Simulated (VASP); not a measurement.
# Electron bands of MoSe₂ by PBE and TB-mBJ

MoSe₂ (space group P6₃/mmc, No. 194); a = 3.275 Å and c = 12.697 Å. The same cell and path were run with PBE and TB-mBJ in VASP. Each set has its zero at its own valence-band top.

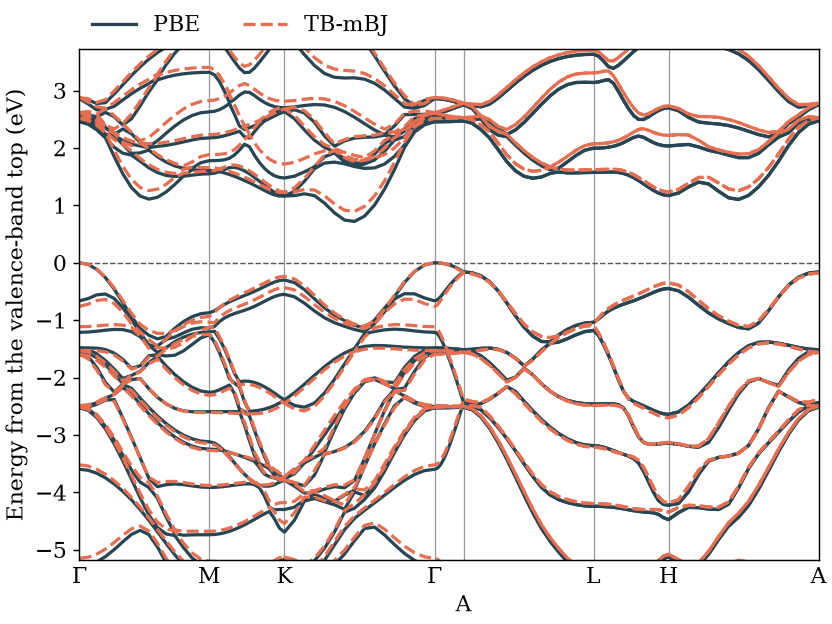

| functional | gap on the path (eV) | smallest vertical gap (eV) | valence top | conduction bottom |
| --- | --- | --- | --- | --- |
| PBE | 0.72 | 1.46 | Γ | between K and Γ (about 47 % of the way from K) |
| TB-mBJ | 0.90 | 1.46 | Γ | between K and Γ (about 47 % of the way from K) |

TB-mBJ gives the widest gap on this path, 0.90 eV, and PBE the narrowest, 0.72 eV: 0.18 eV apart. Both band edges stay at the same points. The run leaves out spin–orbit coupling, which splits some of these bands by up to a few tenths of an eV.

Unless a measurement is named, the values are calculated.

What the underlying runs cost (VASP, SCF and bands, MoSe2, 6 atoms, k-mesh 8×8×2, cutoff 400 eV), all on 4 MPI ranks of Intel Xeon Platinum 8488C (Sapphire Rapids), shared host:

| level | wall time |
| --- | --- |
| PBE+D3(BJ) | 45 s |
| TB-mBJ | 3.3 min |
